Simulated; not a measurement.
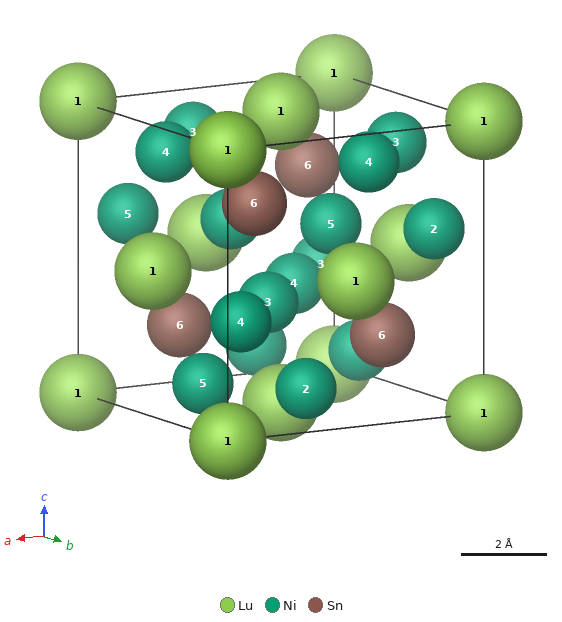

**Figure 1.** The input geometry (spheres-only view of the cell 4 times as large as that of the calculation, set on its symmetry axes, seen at an oblique angle; atoms are numbered from 1 in the order of the input).

## Single-point calculation, with input and output: LuNi$_{4}$Sn

System: LuNi$_{4}$Sn (F-43m, 6 atoms in the cell).
Method: DFT PBEsol, scalar-relativistic, plane waves, PAW, spin-polarised.

The structure derives from an entry of the Crystallography Open Database. Figures and captions count atoms from 1; the log counts them from 0 in places.

Input
```yaml
crystal:
  lattice:
    - [0.0, 3.4905, 3.4905]
    - [3.4905, 0.0, 3.4905]
    - [3.4905, 3.4905, 0.0]
  atoms:
    - { symbol: Lu, position: [0.0, 0.0, 0.0] }
    - { symbol: Ni, position: [0.623, 0.623, 0.623] }
    - { symbol: Ni, position: [0.131, 0.623, 0.623] }
    - { symbol: Ni, position: [0.623, 0.623, 0.131] }
    - { symbol: Ni, position: [0.623, 0.131, 0.623] }
    - { symbol: Sn, position: [0.25, 0.25, 0.25] }
magnetization:
  spin_polarized: true
basis:
  ecutwfc: 420
  fft_grid_basis: typed
kpoints:
  mp_grid: { grid: [8, 8, 8] }
hamiltonian:
  xc: pbesol
scf:
  occupations: { method: gaussian, width: 0.05 }
output:
  forces: true
  stress: true
  eigenvalues: true
  bader: true
  write_density: true
  volumetric_format: npy
  populations: true
```

Launch command:
```bash
dft run input.yaml --threads 2 --pin off --max-ram 4096MiB --backend cpu --events-out ev --progress --plain --runs-dir out
```

Log
```
Lu: projections on atomic orbitals take those of the free atom [Kr 4d10] 4f14 5s2 5p6 5d1 6s2, of charge +0.00 (hamiltonian.pseudopotentials.projection_atoms); the dataset's partial waves leave at most 5.1e-5 of an orbital's norm unspanned inside its sphere
Engine: dft, aarch64-unknown-linux-gnu
Pseudopotentials: kind: paw
Pseudopotential: Lu, paw, valence charge 25, recommended cutoff 420 eV (normal), Lu.paw
Pseudopotential: Ni, paw, valence charge 18, recommended cutoff 420 eV (normal), Ni.paw
Pseudopotential: Sn, paw, valence charge 14, recommended cutoff 420 eV (normal), Sn.paw
Functional definition: PBEsol
  exchange = pbesol_x
  correlation = pbesol_c
Crystal: 6 atoms, lattice volume = 85.054 Å³
Basis set: ecut = 420 eV, 1687 PW (Γ), exchange–correlation on 72×72×72 points (8 copies of the dense FFT grid, shifted against one another)
Bands: 67, of which v1, the nominal top of the filled ones, is band 56 counted from 1 (55 counted from 0)
Symmetry: 24 space group operations
Space group: F-43m (ITA 216), of the structure as read, at distance tolerance 4.4e-5 Å
k-points: 29 of 512 (time reversal used)
Non-local potential: Lu, projectors of the file, l = 0: 3, l = 1: 2, l = 2: 2, l = 3: 3
Non-local potential: Ni, projectors of the file, l = 0: 3, l = 1: 2, l = 2: 3, l = 3: 1
Non-local potential: Sn, projectors of the file, l = 0: 2, l = 1: 2, l = 2: 2, l = 3: 2
PAW form: soft (Blöchl's): semilocal exchange-correlation on the pseudo side does not see the compensation charge
PAW frozen core: Lu, regenerated for the run's functional, and the local potential with it (the file was generated under x = pbe(κ = 0.804, μ = 0.2195149727645171), c = pbe(β = 0.06672455060314922))
PAW frozen core: Ni, regenerated for the run's functional, and the local potential with it (the file was generated under x = pbe(κ = 0.804, μ = 0.2195149727645171), c = pbe(β = 0.06672455060314922))
PAW frozen core: Sn, regenerated for the run's functional, and the local potential with it (the file was generated under x = pbe(κ = 0.804, μ = 0.2195149727645171), c = pbe(β = 0.06672455060314922))
PAW one-centre angular grid: Lu, 590 points (default); XC on 64 Gauss nodes
PAW one-centre angular grid: Ni, 590 points (default); XC on 64 Gauss nodes
PAW one-centre angular grid: Sn, 590 points (default); XC on 64 Gauss nodes
Initial density: superposition of atomic densities (chi_scale 0.1, normalization cell, long waves kept (reshape's long-wave potential 0.00 eV rms))
Initial wavefunctions: pseudopotential atomic-orbital guess
Functional: x = pbesol(κ = 0.804, μ = 0.12345679012345678), c = pbesol(β = 0.046)
SCF iter   1: F=—  HF=-43785.449181 eV  |F-HF|=—  |Δ(HF+E_count)|=         —  Δρ=2.90e-2 (↑2.90e-2 ↓2.90e-2)  dr2=4.98e0  dr2_m=0.00e0  M=0.000 μB ∫|m|=0.000 μB  β_m=0.30  ethr=3.10e-3  ⟨swp⟩=5.2  Hψ=8017  notcnv=0
preconditioner: auto → Resta (q_TF=auto, 2.852 Å⁻¹)  ε∞=10.5  [insulator: Δε(μ)=0.062 eV  Ē_g=11.456 eV  σ=0.050 eV  W_gap=0.60  n_scr=26 (ndim 8)  ℏωp=35.3 eV  f_vac=0.000  D(μ)=2.94/eV (n_scr^D=14)  ε∞_Penn≈10.5]
spin=Collinear: Resta preconditioning applied to the charge; magnetization (m = ρ↑ − ρ↓) channel mixes plain (no charge-response kernel on spin).
SCF iter   2: F=—  HF=-43784.611790 eV  |F-HF|=—  |Δ(HF+E_count)|=   8.37e-1  Δρ=2.22e-2 (↑2.22e-2 ↓2.22e-2)  dr2=3.14e0  dr2_m=0.00e0  M=0.000 μB ∫|m|=0.000 μB  β_m=0.47  ethr=3.10e-3  ⟨swp⟩=2.9  Hψ=3659  notcnv=0  defer=133
preconditioner: auto → Kerker (q_TF=auto, 2.852 Å⁻¹)  [metal: Δε(μ)=0.033 eV  Ē_g=11.380 eV  σ=0.050 eV  W_gap=0.34  n_scr=26 (ndim 8)  ℏωp=35.3 eV  f_vac=0.000  D(μ)=3.83/eV (n_scr^D=26)]
spin=Collinear: Kerker preconditioning applied to the charge; magnetization (m = ρ↑ − ρ↓) channel mixes plain (no charge-response kernel on spin).
SCF iter   3: F=—  HF=-43784.163700 eV  |F-HF|=—  |Δ(HF+E_count)|=   4.48e-1  Δρ=1.55e-2 (↑1.55e-2 ↓1.55e-2)  dr2=1.34e0  dr2_m=0.00e0  M=0.000 μB ∫|m|=0.000 μB  β_m=0.58  ethr=2.83e-3  ⟨swp⟩=2.8  Hψ=3633  notcnv=0  defer=133
SCF iter   4: F=—  HF=-43778.840436 eV  |F-HF|=—  |Δ(HF+E_count)|=    5.32e0  Δρ=1.42e-1 (↑9.67e-2 ↓1.42e-1)  dr2=2.32e0  dr2_m=1.10e1  M=6.220 μB ∫|m|=6.220 μB  ethr=1.21e-3  ⟨swp⟩=3.6  Hψ=3359  notcnv=0  defer=133
Mixer restart at iter 4: flushing history
SCF iter   5: F=—  HF=-43782.974646 eV  |F-HF|=—  |Δ(HF+E_count)|=         —  Δρ=5.29e-2 (↑4.98e-2 ↓5.29e-2)  dr2=7.97e-2  dr2_m=2.04e0  M=2.520 μB ∫|m|=2.554 μB  β_m=0.58  ethr=1.21e-3  ⟨swp⟩=4.6  Hψ=6787  notcnv=0  defer=210
SCF iter   6: F=—  HF=-43783.371208 eV  |F-HF|=—  |Δ(HF+E_count)|=   3.97e-1  Δρ=3.88e-2 (↑3.88e-2 ↓3.60e-2)  dr2=6.75e-2  dr2_m=1.07e0  M=1.791 μB ∫|m|=1.875 μB  β_m=0.79  ethr=7.18e-5  ⟨swp⟩=3.5  Hψ=10616  notcnv=0  defer=218
SCF iter   7: F=—  HF=-43784.138350 eV  |F-HF|=—  |Δ(HF+E_count)|=   7.67e-1  Δρ=2.92e-2 (↑1.46e-2 ↓2.92e-2)  dr2=3.78e-1  dr2_m=2.86e-1  M=0.774 μB ∫|m|=1.038 μB  β_m=0.69  ethr=6.08e-5  ⟨swp⟩=4.6  Hψ=11641  notcnv=0  defer=264
SCF iter   8: F=—  HF=-43783.645114 eV  |F-HF|=—  |Δ(HF+E_count)|=   4.93e-1  Δρ=1.10e-2 (↑1.10e-2 ↓5.74e-3)  dr2=1.23e-1  dr2_m=1.49e-2  M=0.027 μB ∫|m|=0.442 μB  β_m=0.72  ethr=6.08e-5  ⟨swp⟩=5.1  Hψ=12329  notcnv=0  defer=264
SCF iter   9: F=—  HF=-43783.671041 eV  |F-HF|=—  |Δ(HF+E_count)|=   2.59e-2  Δρ=1.07e-2 (↑7.66e-3 ↓1.07e-2)  dr2=1.81e-1  dr2_m=5.31e-3  M=0.035 μB ∫|m|=0.341 μB  β_m=0.57  ethr=6.08e-5  ⟨swp⟩=3.0  Hψ=8119  notcnv=0  defer=264
SCF iter  10: F=—  HF=-43783.655507 eV  |F-HF|=—  |Δ(HF+E_count)|=   1.55e-2  Δρ=3.70e-3 (↑1.29e-3 ↓3.70e-3)  dr2=5.88e-3  dr2_m=3.94e-3  M=0.035 μB ∫|m|=0.242 μB  β_m=0.78  ethr=6.08e-5  ⟨swp⟩=2.4  Hψ=6352  notcnv=0  defer=264
SCF iter  11: F=—  HF=-43783.659384 eV  |F-HF|=—  |Δ(HF+E_count)|=   3.88e-3  Δρ=1.42e-3 (↑6.44e-4 ↓1.42e-3)  dr2=1.55e-3  dr2_m=3.42e-4  M=0.005 μB ∫|m|=0.077 μB  β_m=0.89  ethr=5.30e-6  ⟨swp⟩=2.1  Hψ=7757  notcnv=0  defer=264
SCF iter  12: F=—  HF=-43783.659787 eV  |F-HF|=—  |Δ(HF+E_count)|=   4.03e-4  Δρ=3.32e-4 (↑2.11e-4 ↓3.32e-4)  dr2=1.25e-4  dr2_m=1.22e-5  M=0.000 μB ∫|m|=0.013 μB  β_m=0.95  ethr=1.40e-6  ⟨swp⟩=2.1  Hψ=5678  notcnv=0  defer=264
Mixer restart at iter 12: flushing history
SCF iter  13: F=—  HF=-43783.659780 eV  |F-HF|=—  |Δ(HF+E_count)|=         —  Δρ=8.43e-5 (↑8.43e-5 ↓8.43e-5)  dr2=2.10e-5  dr2_m=0.00e0  M=0.000 μB ∫|m|=0.000 μB  β_m=0.95  ethr=1.12e-7  ⟨swp⟩=5.8  Hψ=5619  notcnv=0  defer=114
SCF iter  14: F=—  HF=-43783.659793 eV  |F-HF|=—  |Δ(HF+E_count)|=   1.31e-5  Δρ=3.03e-4 (↑3.03e-4 ↓3.03e-4)  dr2=2.05e-4  dr2_m=0.00e0  M=0.000 μB ∫|m|=0.000 μB  β_m=0.95  ethr=1.89e-8  ⟨swp⟩=2.4  Hψ=4068  notcnv=0  defer=114
SCF iter  15: F=—  HF=-43783.659767 eV  |F-HF|=—  |Δ(HF+E_count)|=   2.55e-5  Δρ=2.14e-5 (↑2.14e-5 ↓2.14e-5)  dr2=1.46e-6  dr2_m=0.00e0  M=0.000 μB ∫|m|=0.000 μB  β_m=0.85  ethr=1.89e-8  ⟨swp⟩=2.4  Hψ=3507  notcnv=0  defer=114
SCF iter  16: F=—  HF=-43783.659767 eV  |F-HF|=—  |Δ(HF+E_count)|=   1.25e-7  Δρ=2.08e-5 (↑2.08e-5 ↓2.08e-5)  dr2=8.44e-7  dr2_m=0.00e0  M=0.000 μB ∫|m|=0.000 μB  β_m=0.65  ethr=1.31e-9  ⟨swp⟩=3.0  Hψ=4199  notcnv=0  defer=114
SCF iter  17: F=—  HF=-43783.659767 eV  |F-HF|=—  |Δ(HF+E_count)|=   4.66e-7  Δρ=7.94e-6 (↑7.94e-6 ↓7.94e-6)  dr2=1.55e-7  dr2_m=0.00e0  M=0.000 μB ∫|m|=0.000 μB  β_m=0.78  ethr=7.60e-10  ⟨swp⟩=3.1  Hψ=2791  notcnv=0  defer=114
SCF iter  18: F=-43783.659767 eV  HF=-43783.659767 eV  |F-HF|=4.75e-8  |Δ(HF+E_count)|=   2.98e-8  Δρ=3.41e-6 (↑3.41e-6 ↓3.41e-6)  dr2=3.97e-8  dr2_m=0.00e0  M=0.000 μB ∫|m|=0.000 μB  ethr=9.01e-11  ⟨swp⟩=11.2  Hψ=10978  notcnv=0
SCF 1 converged in 18 iterations: F = -43783.659767 eV  dr2 = 3.97e-8
  greatest PAW one-centre occupation: 1.001 electrons in one spin orbital (limit 2), on the Ni atom at site 2 (counted from 0), in its partial waves of l = 1
```

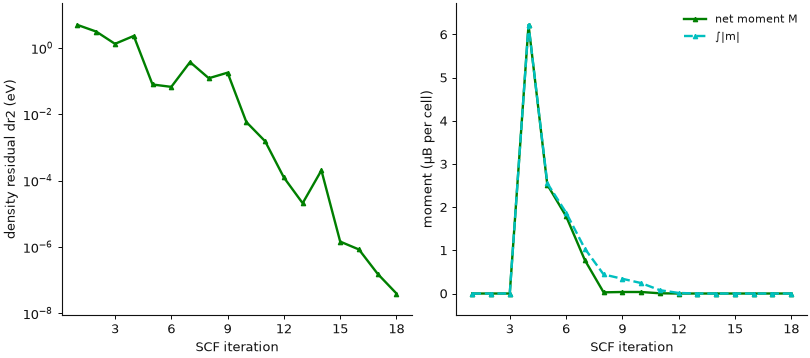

**Figure 2.** Convergence of the self-consistent field: density residual dr2 and magnetic moment against the SCF iteration. The residual falls unevenly and jumps up by a factor of two or more 2 times on the way down. The net moment starts and ends at 0.0 μB per cell, with excursions between 0.0 and 6.2 on the way, and ∫|m| falls to zero.

```
SCF converged after 18 iterations
Magnetization: 0.0000 μB (55.5000 up, 55.5000 down)
Absolute magnetization: 0.0000 μB (∫|ρ↑−ρ↓|)
Spin contamination: 0.0000 ħ² per cell (⟨S²⟩ above its minimum at these occupations)
Per-site moments (μB) at R_I (Å): [(0.0, 1.1956218599992043), (0.0, 1.0018246095890744), (0.0, 1.0018246095890744), (0.0, 1.0018246095890744), (0.0, 1.0018246095890744), (0.0, 1.192148973909742)]
Free energy (F): -43783.659767 eV
Harris-Foulkes:  -43783.659767 eV  (|F-HF|=4.75e-8)
Internal energy: -43783.655183 eV  (E = F + TS)
E sigma→0 (E₀):  -43783.657475 eV
Entropy (-TS):   -0.004584 eV (-0.764 meV/atom)
Fermi energy:    17.627457 eV
--- Per-component energies (eV) ---
  E_band       = -1042.045329
  E_kinetic    = 1748.368994
  E_local      = -21487.244905  (includes V_loc(G=0)·N_el)
  E_nonlocal   = 3101.969396
  E_hartree    = 9253.255602
  E_xc         = -936.179038
  E_vxc        = -795.442303  (∫ρ·V_xc dr)
  E_paw        = -17709.320709  (= ΣΔE_a)
  E_vpaw       = -2116.228779  (= ΣTr[D̂ρ^β])
  E_aug_tail   = 0.001933  (compensation charges beyond the density's cutoff)
  E_ewald      = -17756.772618
  E_core_change = 2.266163  (= ΣΔE_core)
  E_smearing   = -0.004584  (= −TS)
  E_closure    = -0.000000  (closes the sum)
  Σ components = -43783.659767   (vs F -43783.659767, Δ=0.00e0)
--- Forces (eV/Å), atoms counted from 1 ---
  atom   1  Lu     0.00000000    -0.00000000     0.00000000
  atom   2  Ni     0.23961565     0.23961565     0.23961565
  atom   3  Ni     0.23961565    -0.23961565    -0.23961565
  atom   4  Ni    -0.23961565    -0.23961565     0.23961565
  atom   5  Ni    -0.23961565     0.23961565    -0.23961565
  atom   6  Sn     0.00000000    -0.00000000     0.00000000
  max |Σ_I F_I| component: 1.09e-16 eV/Å
--- Stress (GPa, compression-positive) ---
       -5.263155      -0.000000       0.000000
        0.000000      -5.263155      -0.000000
        0.000000      -0.000000      -5.263155
  P = ⅓ Tr σ = -5.2632 GPa (-52.632 kbar)
--- Band table (eV; the first three rows and the last of 58) ---
  k-point 0 ↑: bands = ["-85.0620", "-85.0357", "-85.0357", "-85.0357", "-45.7509", "-45.6419", "-45.6419", "-45.6419", "-45.6068", "-45.6068", "-45.5353", "-45.5353", "-45.5353", "-45.5264", "-45.5264", "-45.5264", "-37.9346", "-8.7170", "-8.7170", "-8.7170", "-3.7949", "-3.7949", "-3.7949", "-3.7871", "-3.7871", "7.3412", "12.8803", "13.1865", "13.1865", "13.1865", "13.2436", "13.2436", "13.2436", "13.3430", "13.7763", "13.7763", "13.7763", "14.2745", "14.2745", "14.2745", "15.0370", "15.0370", "16.5429", "16.5429", "16.5429", "16.6808", "16.6808", "16.6808", "16.6848", "16.6848", "16.8673", "16.8673", "16.8673", "17.0867", "17.7072", "17.7072", "17.7072", "18.3097", "18.3097", "19.1898", "21.3120", "21.3120", "21.3120", "23.8554", "23.8554", "23.8554", "25.9885"]
  k-point 1 ↑: bands = ["-85.0613", "-85.0364", "-85.0357", "-85.0357", "-45.7460", "-45.6407", "-45.6397", "-45.6397", "-45.6056", "-45.6056", "-45.5379", "-45.5379", "-45.5353", "-45.5326", "-45.5272", "-45.5272", "-37.9346", "-8.7188", "-8.7170", "-8.7170", "-3.7972", "-3.7958", "-3.7958", "-3.7867", "-3.7867", "7.4929", "12.7301", "13.1878", "13.1891", "13.1891", "13.2343", "13.2343", "13.2430", "13.2926", "13.6521", "13.8140", "13.8140", "14.3366", "14.3366", "14.3501", "15.0665", "15.0665", "16.2123", "16.3252", "16.3252", "16.5443", "16.5443", "16.6506", "16.6756", "16.7350", "16.7350", "16.8464", "16.8464", "17.5731", "17.6221", "17.6221", "17.7072", "18.6681", "18.6681", "19.0965", "21.2715", "21.2754", "21.2754", "23.8319", "23.8353", "23.8353", "26.2087"]
  k-point 2 ↑: bands = ["-85.0594", "-85.0383", "-85.0357", "-85.0357", "-45.7335", "-45.6365", "-45.6346", "-45.6346", "-45.6014", "-45.6014", "-45.5497", "-45.5463", "-45.5463", "-45.5353", "-45.5282", "-45.5282", "-37.9345", "-8.7228", "-8.7168", "-8.7168", "-3.8027", "-3.7971", "-3.7971", "-3.7863", "-3.7863", "7.9183", "12.1381", "13.1948", "13.1971", "13.1971", "13.2212", "13.2212", "13.2337", "13.2417", "13.7111", "13.8681", "13.8681", "14.3909", "14.5203", "14.5203", "15.1574", "15.1574", "15.7702", "15.9058", "15.9058", "16.2499", "16.2942", "16.2942", "16.6629", "16.7264", "16.7264", "16.9298", "16.9298", "17.5270", "17.5270", "17.6255", "17.7071", "19.2134", "19.2134", "19.5919", "20.9536", "21.0398", "21.0398", "23.9888", "23.9888", "24.8010", "26.5814"]
  k-point 28 ↓: bands = ["-85.0517", "-85.0460", "-85.0357", "-85.0357", "-45.6814", "-45.6579", "-45.6144", "-45.6076", "-45.5956", "-45.5849", "-45.5766", "-45.5747", "-45.5493", "-45.5492", "-45.5429", "-45.5424", "-37.9342", "-8.7241", "-8.7220", "-8.7185", "-3.8097", "-3.8042", "-3.8019", "-3.7861", "-3.7860", "9.3249", "11.9267", "12.6027", "12.7058", "13.2171", "13.2199", "13.2244", "13.2323", "13.2346", "13.2370", "13.2677", "14.6232", "14.7224", "14.8157", "15.0058", "15.0286", "15.1266", "15.4157", "15.4272", "15.5680", "15.6860", "15.7421", "16.1181", "16.3044", "16.3101", "16.3631", "16.4373", "16.9976", "17.0194", "17.0311", "17.3108", "18.2006", "19.7208", "19.9775", "20.1232", "21.0314", "22.6696", "23.3157", "23.7564", "24.4277", "25.7997", "26.2316"]
--- Löwdin populations: 6 sites ---
  site symbol       q [e]    m [muB]
     0     Lu     25.2866     0.0000
     1     Ni     17.6587     0.0000
     2     Ni     17.6587     0.0000
     3     Ni     17.6587     0.0000
     4     Ni     17.6587     0.0000
     5     Sn     14.2374     0.0000
  spilling = 0.007578 (of n_electrons = 111.000000)
--- Bader charges: 6 sites ---
  site symbol  charge [e]  shift [e]    m [muB]
     0     Lu      1.4388     0.0000     0.0000
     1     Ni     -0.4043     0.0000     0.0000
     2     Ni     -0.4043     0.0000     0.0000
     3     Ni     -0.4043     0.0000     0.0000
     4     Ni     -0.4043     0.0000     0.0000
     5     Sn      0.1784     0.0000     0.0000
  estimated error of the sums over rays = 6.9e-4 e
```

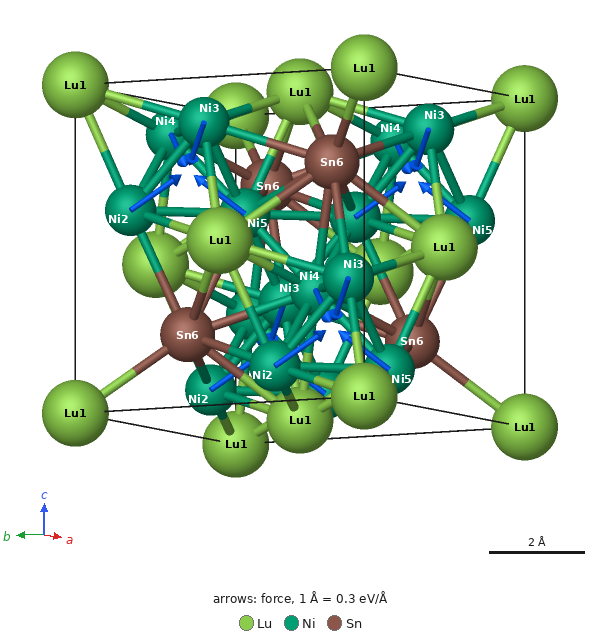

**Figure 3.** Forces on the atoms as blue arrows (ball-and-stick view of the cell 4 times as large as that of the calculation, set on its symmetry axes, seen at an oblique angle; atoms are numbered from 1 in the order of the input). The largest act on all 4 Ni atoms (0.42 eV/Å). The geometry is not a stationary point of this energy.

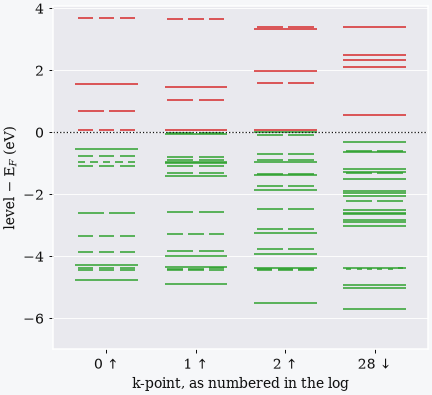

**Figure 4.** Kohn–Sham levels near the Fermi level (dotted) at the few k-points that the log prints; levels within 0.02 eV of each other stand side by side. The system is metallic on the full mesh.

Results in brief

| quantity | value |
| --- | --- |
| outcome | converged |
| space group (tolerance 0.01 Å) | F-43m (216) |
| electrons treated | 111 |
| free energy | −43783.6598 eV |
| Fermi energy | 17.627 eV |
| gap on the k-point mesh | none (metallic) |
| net moment of the cell | 0.00 μB |
| integrated absolute moment | 0.00 μB |
| pressure | −5.26 GPa |
| largest force (length of the vector) | 0.415 eV/Å |
| hardware | 2 threads of Arm Neoverse V1, 24 GiB of memory available, shared host |
| wall time | 54 s (CPU time 1.8 min) |
| peak memory | 0.55 GiB |

Notes

The program warns: spin is on but no starting moments are given. The cell is under a tension of 5.3 GPa at this level, so it is not at its equilibrium volume.
